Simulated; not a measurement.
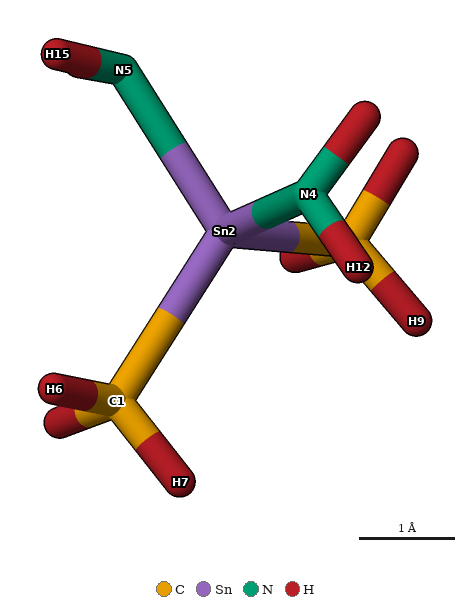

**Figure 1.** The starting structure (stick view, seen at a tilt; atoms are numbered from 1 in the order of the input). Sticks mark near contacts.

# Molecular dynamics, with input and output: C₂H₁₀N₂Sn (part 1 of 2)

- system: C₂H₁₀N₂Sn, SMILES [CH3][Sn]([CH3])([NH2])[NH2]
- method: RKS PBE/def2-SVP

The geometry comes from this level: PBE0-D4/def2-TZVP. Figures and captions count atoms from 1; the log counts them from 0 in places.

**Input file**
```yaml
crystal:
  periodic: [false, false, false]
  atoms:
    - {symbol: C, position_ang: [-2.001792, 0.162393, 0.437843]}
    - {symbol: Sn, position_ang: [0.073244, 0.116131, -0.087683]}
    - {symbol: C, position_ang: [1.093657, -1.614475, 0.652563]}
    - {symbol: N, position_ang: [0.817369, 1.908254, 0.504445]}
    - {symbol: N, position_ang: [0.489216, 0.176803, -2.072451]}
    - {symbol: H, position_ang: [-2.463372, 1.054043, 0.012693]}
    - {symbol: H, position_ang: [-2.118977, 0.187270, 1.522489]}
    - {symbol: H, position_ang: [-2.511266, -0.721263, 0.051809]}
    - {symbol: H, position_ang: [1.022546, -1.661297, 1.739845]}
    - {symbol: H, position_ang: [2.144539, -1.565614, 0.366014]}
    - {symbol: H, position_ang: [0.655548, -2.522236, 0.234427]}
    - {symbol: H, position_ang: [0.633468, 2.152357, 1.468460]}
    - {symbol: H, position_ang: [1.809817, 2.014674, 0.339615]}
    - {symbol: H, position_ang: [0.294309, -0.676910, -2.578322]}
    - {symbol: H, position_ang: [0.039893, 0.939270, -2.562547]}
basis:
  gaussian: {orbitals: def2-SVP}
hamiltonian: {xc: {name: PBE}}
md: {timestep: 1 fs, n_steps: 20, ensemble: nvt_langevin, temperature: 500, initial_velocities: maxwell_boltzmann, friction: 0.01, seed: 293}
```

Run on 4 threads of Arm Neoverse V2, 23 GiB of memory available, shared host.

Launched with:
```bash
dft run in.yaml --threads 4 --pin off --events-out ev --progress --plain --max-ram 11315MiB
```

**What the program printed**
```
Functional definition: PBE
  name "PBE"
  cite "Perdew, Burke & Ernzerhof, Phys. Rev. Lett. 77, 3865 (1996) doi:10.1103/PhysRevLett.77.3865"
  parent pbe
  parameter kappa = 0.804
  parameter beta = 0.06672455060314922
  exchange = pbe_x(kappa = kappa, mu = beta*pi^2/3)
  correlation = pbe_c(beta = beta)
1531 factors; their error is unknown
mean field evaluation 1: about -11010.3096 eV, gradient 1.1e2 eV
mean field evaluation 2: about -10944.9094 eV, gradient 1.8e2 eV
mean field evaluation 4: about -11036.8879 eV, gradient 1.8e1 eV
mean field evaluation 8: about -11037.6332 eV, gradient 1.5e-1 eV
mean field evaluation 16: about -11037.5840 eV, gradient 2.7e-4 eV
mean field -11037.58403210 eV, -405.6237316364 hartree, gradient 4.5e-5 eV, S^2 0.000000; 0 other end points of the search recorded, 0 dependent functions left out
the calculation of the forces begins
reference -11037.58407822 eV, -405.6237333315 hartree; 29, 29 occupied and 103, 103 virtual orbitals, 1531 factors
md step     0: t =     0.00 fs  T =   466.7 K  F+E_penalty+E_count = -11037.58403210 eV  E_kin = 0.904820 eV  (28 SCF iters)
these checks for a lower state are left out or cut short: starts, cluster_reference, orbital_swaps, neighbouring_geometries, increment
1531 factors; their error is unknown
mean field -11037.49070458 eV, -405.6203019132 hartree, gradient 9.4e-6 eV, S^2 0.000000; 0 other end points of the search recorded, 0 dependent functions left out
[... from here on the field's lines of each further geometry are left out, up to the last ...]
md step     1: t =     1.00 fs  T =   435.5 K  F+E_penalty+E_count = -11037.49070458 eV  E_kin = 0.844397 eV  (30 SCF iters)
md step     2: t =     2.00 fs  T =   385.7 K  F+E_penalty+E_count = -11037.42238951 eV  E_kin = 0.747799 eV  (29 SCF iters)
md step     3: t =     3.00 fs  T =   414.5 K  F+E_penalty+E_count = -11037.46749412 eV  E_kin = 0.803699 eV  (30 SCF iters)
md step     4: t =     4.00 fs  T =   394.8 K  F+E_penalty+E_count = -11037.48031984 eV  E_kin = 0.765457 eV  (30 SCF iters)
md step     5: t =     5.00 fs  T =   335.4 K  F+E_penalty+E_count = -11037.41231928 eV  E_kin = 0.650242 eV  (30 SCF iters)
md step     6: t =     6.00 fs  T =   274.5 K  F+E_penalty+E_count = -11037.34217736 eV  E_kin = 0.532277 eV  (30 SCF iters)
md step     7: t =     7.00 fs  T =   272.8 K  F+E_penalty+E_count = -11037.33427309 eV  E_kin = 0.528980 eV  (30 SCF iters)
md step     8: t =     8.00 fs  T =   298.2 K  F+E_penalty+E_count = -11037.38983887 eV  E_kin = 0.578223 eV  (30 SCF iters)
md step     9: t =     9.00 fs  T =   349.3 K  F+E_penalty+E_count = -11037.45998363 eV  E_kin = 0.677318 eV  (30 SCF iters)
md step    10: t =    10.00 fs  T =   368.8 K  F+E_penalty+E_count = -11037.45994962 eV  E_kin = 0.715070 eV  (31 SCF iters)
md step    11: t =    11.00 fs  T =   357.2 K  F+E_penalty+E_count = -11037.34813968 eV  E_kin = 0.692506 eV  (31 SCF iters)
md step    12: t =    12.00 fs  T =   324.6 K  F+E_penalty+E_count = -11037.25245561 eV  E_kin = 0.629399 eV  (31 SCF iters)
md step    13: t =    13.00 fs  T =   341.7 K  F+E_penalty+E_count = -11037.30277245 eV  E_kin = 0.662489 eV  (31 SCF iters)
md step    14: t =    14.00 fs  T =   365.3 K  F+E_penalty+E_count = -11037.37159716 eV  E_kin = 0.708247 eV  (30 SCF iters)
md step    15: t =    15.00 fs  T =   337.1 K  F+E_penalty+E_count = -11037.31369862 eV  E_kin = 0.653573 eV  (30 SCF iters)
md step    16: t =    16.00 fs  T =   259.7 K  F+E_penalty+E_count = -11037.18108517 eV  E_kin = 0.503548 eV  (31 SCF iters)
md step    17: t =    17.00 fs  T =   217.1 K  F+E_penalty+E_count = -11037.08429985 eV  E_kin = 0.420882 eV  (31 SCF iters)
md step    18: t =    18.00 fs  T =   250.2 K  F+E_penalty+E_count = -11037.10687874 eV  E_kin = 0.485104 eV  (30 SCF iters)
md step    19: t =    19.00 fs  T =   316.2 K  F+E_penalty+E_count = -11037.23514099 eV  E_kin = 0.613059 eV  (31 SCF iters)
the calculation of the forces begins
reference -11037.32947790 eV, -405.6143769423 hartree; 29, 29 occupied and 103, 103 virtual orbitals, 1531 factors
1531 factors; their error is unknown
mean field evaluation 192: about -11037.3805 eV, gradient 1.9e-1 eV
mean field -11037.32943231 eV, -405.6143752667 hartree, gradient 1.4e-5 eV, S^2 0.000000; 1 other end points of the search recorded, 0 dependent functions left out
the calculation of the forces begins
reference -11037.32947790 eV, -405.6143769423 hartree; 29, 29 occupied and 103, 103 virtual orbitals, 1531 factors
md step    20: t =    20.00 fs  T =   373.2 K  F+E_penalty+E_count = -11037.32943231 eV  E_kin = 0.723530 eV  (29 SCF iters)
```

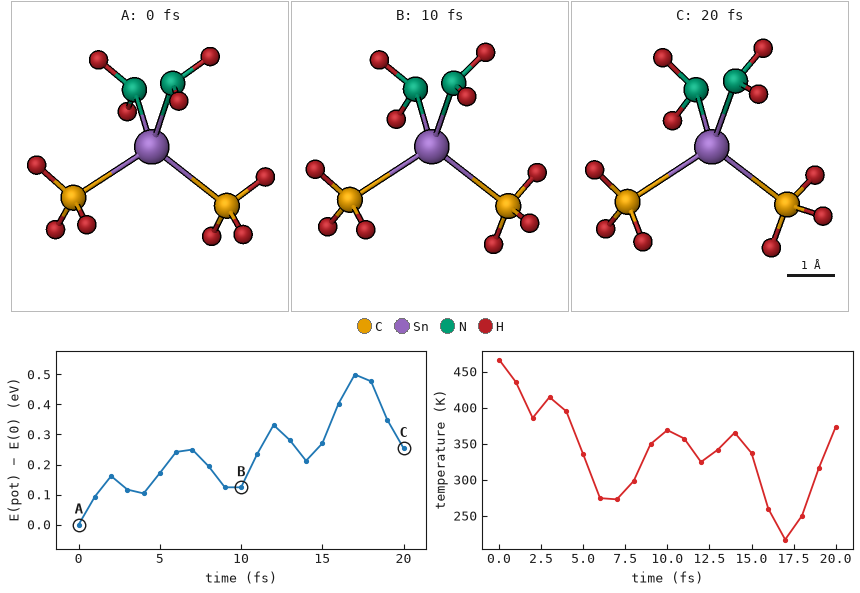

**Figure 2.** Frames of the molecular dynamics (ball-and-stick, seen at a tilt) above the curves, on which the letters mark them. The trajectory kept here has 21 frames over 20 fs. The temperature starts at 467 K, ranges from 217 to 467 K and averages 319 K over the second half. The potential energy ends 0.255 eV above its first value. After an unweighted best fit of the last frame on the first, the root-mean-square displacement is 0.30 Å, and H9 has moved furthest (0.52 Å).

```
Total energy: -11037.32947790 eV, -405.6143769423 hartree
Atom 0 at    -2.147051     0.156156     0.327985 Å, force     0.436357    -2.265933     0.375358 eV/Å
Atom 1 at     0.068443     0.131038    -0.064814 Å, force    -0.400152    -0.169174    -0.645157 eV/Å
Atom 2 at     1.033192    -1.702805     0.562010 Å, force     1.224216     0.649150     1.436522 eV/Å
Atom 3 at     0.951582     1.894723     0.562257 Å, force    -0.417215     0.235827     0.352251 eV/Å
Atom 4 at     0.577616     0.089835    -2.169177 Å, force     0.527545     0.499460     1.595085 eV/Å
Atom 5 at    -2.520251     1.133068     0.070913 Å, force    -0.521288     0.867098     0.027883 eV/Å
Atom 6 at    -2.341252    -0.182330     1.389775 Å, force     0.195062     0.775892    -0.425336 eV/Å
Atom 7 at    -2.698818    -0.660417    -0.248263 Å, force     0.671163     0.817958     0.012116 eV/Å
Atom 8 at     1.481292    -1.625393     1.608547 Å, force    -0.703467     0.038311    -0.636024 eV/Å
Atom 9 at     1.942846    -1.811130    -0.053128 Å, force    -0.146154    -0.222180    -0.476468 eV/Å
Atom 10 at     0.380540    -2.570780     0.529711 Å, force    -0.324157    -0.568731    -0.176108 eV/Å
Atom 11 at     1.133605     2.062957     1.565721 Å, force    -0.241899    -0.296380    -0.191644 eV/Å
Atom 12 at     1.852729     1.988588     0.104627 Å, force     0.534514     0.043952    -0.335258 eV/Å
Atom 13 at    -0.087046    -0.598870    -2.481108 Å, force    -0.673583    -0.902355    -0.667277 eV/Å
Atom 14 at     0.226388     0.959027    -2.573071 Å, force    -0.160942     0.497105    -0.245944 eV/Å
Dipole moment:    -0.159813    -0.116011     0.236893 e Å
```

**Trajectory as extended XYZ (Å, eV, eV/Å), 21 frames, from step=0 to step=20**
```
15
Properties=species:S:1:pos:R:3:forces:R:3 step=0 time_fs=0.0 energy=-11037.58403 temperature=466.7
C    -2.0018    0.1624    0.4378    0.1131  -0.0132  -0.0029
Sn    0.0732    0.1161   -0.0877   -0.1289  -0.2059   0.1547
C     1.0937   -1.6145    0.6526   -0.0748   0.0745  -0.0430
N     0.8174    1.9083    0.5044   -0.3088   0.4112  -0.3484
N     0.4892    0.1768   -2.0725    0.6155   0.0808  -0.0200
H    -2.4634    1.0540    0.0127   -0.2438   0.4614  -0.2176
H    -2.1190    0.1873    1.5225   -0.0746   0.0125   0.5639
H    -2.5113   -0.7213    0.0518   -0.2637  -0.4583  -0.1957
H     1.0225   -1.6613    1.7398   -0.0393  -0.0275   0.5619
H     2.1445   -1.5656    0.3660    0.5456   0.0203  -0.1470
H     0.6555   -2.5222    0.2344   -0.2199  -0.4807  -0.2105
H     0.6335    2.1524    1.4685   -0.1149   0.1523   0.6357
H     1.8098    2.0147    0.3396    0.6520   0.0445  -0.0914
H     0.2943   -0.6769   -2.5783   -0.1380  -0.5592  -0.3301
H     0.0399    0.9393   -2.5625   -0.3195   0.4873  -0.3095
15
Properties=species:S:1:pos:R:3:forces:R:3 step=1 time_fs=1.0 energy=-11037.49071 temperature=435.5
C    -2.0102    0.1590    0.4323   -0.1718   0.7664  -0.2247
Sn    0.0734    0.1181   -0.0858   -0.1904  -0.4025  -0.0475
C     1.0932   -1.6219    0.6521   -0.4320  -0.3116  -1.5590
N     0.8220    1.9008    0.5061   -0.3194   0.6391   0.1282
N     0.4951    0.1718   -2.0801    1.4303   0.0137   1.4096
H    -2.4746    1.0866    0.0142    0.1284  -0.3059   0.1114
H    -2.1225    0.1798    1.5212   -0.0892  -0.0245   0.4403
H    -2.5284   -0.7149    0.0332   -0.2485  -0.4122  -0.1783
H     1.0293   -1.6283    1.7095   -0.0023  -0.1477   1.7374
H     2.1256   -1.5835    0.3172    0.7272   0.0798  -0.0771
H     0.6507   -2.5490    0.2337   -0.0929   0.0414   0.1058
H     0.6562    2.1552    1.4813   -0.0480   0.0219   0.2003
H     1.8110    2.0125    0.3229    0.6387   0.0424  -0.1062
H     0.2657   -0.6653   -2.5508   -0.4142  -1.5629  -0.9396
H     0.0626    0.9240   -2.5438   -0.9159   1.5626  -1.0005
15
Properties=species:S:1:pos:R:3:forces:R:3 step=2 time_fs=2.0 energy=-11037.42239 temperature=385.7
C    -2.0182    0.1566    0.4259   -0.4173   1.3418  -0.2899
Sn    0.0736    0.1198   -0.0838   -0.2584  -0.5792  -0.2194
C     1.0927   -1.6308    0.6505   -0.4431  -0.5569  -2.3282
N     0.8265    1.8943    0.5079   -0.0527   0.8969   0.5446
N     0.5019    0.1662   -2.0872    1.6512  -0.0298   1.7942
H    -2.4854    1.1175    0.0167    0.4087  -0.9224   0.3315
H    -2.1274    0.1752    1.5212   -0.0940  -0.0675   0.2421
H    -2.5456   -0.7100    0.0146   -0.1989  -0.3098  -0.1303
H     1.0374   -1.5981    1.6985    0.0933  -0.2091   2.1251
H     2.1148   -1.6004    0.2672    0.5701   0.1185   0.1021
H     0.6463   -2.5725    0.2345   -0.0299   0.3845   0.3454
H     0.6815    2.1591    1.4952    0.0077  -0.1217  -0.2451
H     1.8175    2.0117    0.3037    0.3541   0.0066  -0.0596
H     0.2335   -0.6681   -2.5334   -0.5510  -1.7276  -1.0619
H     0.0756    0.9235   -2.5377   -1.0400   1.7756  -1.1506
15
Properties=species:S:1:pos:R:3:forces:R:3 step=3 time_fs=3.0 energy=-11037.46749 temperature=414.5
C    -2.0269    0.1553    0.4191   -0.5840   1.5195  -0.2311
Sn    0.0736    0.1214   -0.0818   -0.3478  -0.7278  -0.3486
C     1.0921   -1.6409    0.6468   -0.2819  -0.6339  -2.0057
N     0.8311    1.8898    0.5095    0.3413   1.1413   0.8853
N     0.5093    0.1613   -2.0926    1.0390  -0.1632   1.0258
H    -2.4929    1.1391    0.0223    0.5408  -1.2425   0.4121
H    -2.1308    0.1712    1.5227   -0.1035  -0.1161  -0.0059
H    -2.5646   -0.7075   -0.0065   -0.0731  -0.1022  -0.0121
H     1.0477   -1.5694    1.7102    0.2282  -0.3011   1.4052
H     2.1102   -1.6153    0.2191    0.2267   0.1365   0.3520
H     0.6410   -2.5943    0.2386    0.0102   0.6119   0.5203
H     0.7064    2.1625    1.5095    0.0590  -0.2625  -0.6777
H     1.8272    2.0106    0.2827   -0.0609  -0.0428   0.0439
H     0.1954   -0.6874   -2.5272   -0.3431  -0.8049  -0.6342
H     0.0811    0.9403   -2.5451   -0.6509   0.9879  -0.7292
15
Properties=species:S:1:pos:R:3:forces:R:3 step=4 time_fs=4.0 energy=-11037.48032 temperature=394.8
C    -2.0359    0.1547    0.4118   -0.6427   1.3440  -0.0458
Sn    0.0734    0.1228   -0.0798   -0.4490  -0.8356  -0.4480
C     1.0906   -1.6506    0.6423    0.0288  -0.5109  -1.1220
N     0.8357    1.8865    0.5118    0.7669   1.2971   0.9963
N     0.5173    0.1563   -2.0970    0.0998  -0.2851  -0.0666
H    -2.4980    1.1462    0.0325    0.5339  -1.2307   0.3620
H    -2.1330    0.1653    1.5252   -0.1175  -0.1699  -0.2877
H    -2.5828   -0.7059   -0.0309    0.0856   0.1268   0.1468
H     1.0618   -1.5433    1.7373    0.3332  -0.4571   0.1632
H     2.1102   -1.6267    0.1750   -0.2149   0.1285   0.6342
H     0.6328   -2.6121    0.2491    0.0339   0.7203   0.6115
H     0.7284    2.1644    1.5198    0.0929  -0.3469  -0.9258
H     1.8380    2.0080    0.2612   -0.4969  -0.0863   0.1859
H     0.1530   -0.7133   -2.5284    0.0686   0.4114  -0.0737
H     0.0813    0.9637   -2.5594   -0.1224  -0.1055  -0.1303
15
Properties=species:S:1:pos:R:3:forces:R:3 step=5 time_fs=5.0 energy=-11037.41232 temperature=335.4
C    -2.0444    0.1553    0.4035   -0.5457   0.8731   0.2424
Sn    0.0730    0.1237   -0.0777   -0.5345  -0.8968  -0.5430
C     1.0889   -1.6597    0.6367    0.3578  -0.1962  -0.1928
N     0.8401    1.8840    0.5149    0.9932   1.2835   0.7836
N     0.5257    0.1513   -2.1023   -0.6787  -0.2038  -0.8413
H    -2.5013    1.1383    0.0473    0.3891  -0.8714   0.1833
H    -2.1359    0.1567    1.5253   -0.1248  -0.2177  -0.5187
H    -2.5958   -0.7037   -0.0554    0.2092   0.2867   0.2788
H     1.0786   -1.5229    1.7673    0.3732  -0.6211  -0.9721
H     2.1106   -1.6343    0.1380   -0.5709   0.0952   0.8592
H     0.6224   -2.6222    0.2659    0.0180   0.6623   0.5950
H     0.7472    2.1658    1.5194    0.0830  -0.3277  -0.8056
H     1.8428    2.0033    0.2426   -0.6936  -0.0912   0.2755
H     0.1147   -0.7320   -2.5314    0.4208   1.2164   0.2901
H     0.0789    0.9856   -2.5745    0.3038  -0.9912   0.3656
15
Properties=species:S:1:pos:R:3:forces:R:3 step=6 time_fs=6.0 energy=-11037.34218 temperature=274.5
C    -2.0522    0.1557    0.3954   -0.3007   0.2150   0.5121
Sn    0.0729    0.1246   -0.0758   -0.5970  -0.9316  -0.6312
C     1.0877   -1.6687    0.6306    0.5373   0.2167   0.5135
N     0.8452    1.8818    0.5190    0.9846   1.0933   0.2389
N     0.5326    0.1469   -2.1088   -1.1167   0.0003  -1.1461
H    -2.5019    1.1218    0.0643    0.1315  -0.2484  -0.0729
H    -2.1416    0.1450    1.5206   -0.1236  -0.2525  -0.6042
H    -2.6070   -0.6992   -0.0771    0.2885   0.3574   0.3548
H     1.0976   -1.5112    1.7876    0.3592  -0.7245  -1.6653
H     2.1043   -1.6387    0.1106   -0.6742   0.0455   0.9383
H     0.6111   -2.6259    0.2873   -0.0484   0.4610   0.4919
H     0.7659    2.1641    1.5087    0.0163  -0.1815  -0.2509
H     1.8408    1.9997    0.2302   -0.6089  -0.0688   0.2594
H     0.0837   -0.7370   -2.5304    0.6039   1.5033   0.4092
H     0.0777    0.9998   -2.5862    0.5481  -1.4852   0.6524
```

Run time: the run behind this (15 atoms in its input) took 31 s of wall time on 4 threads of Arm Neoverse V2. The machine was shared, so the time is rough. The program was a development build.
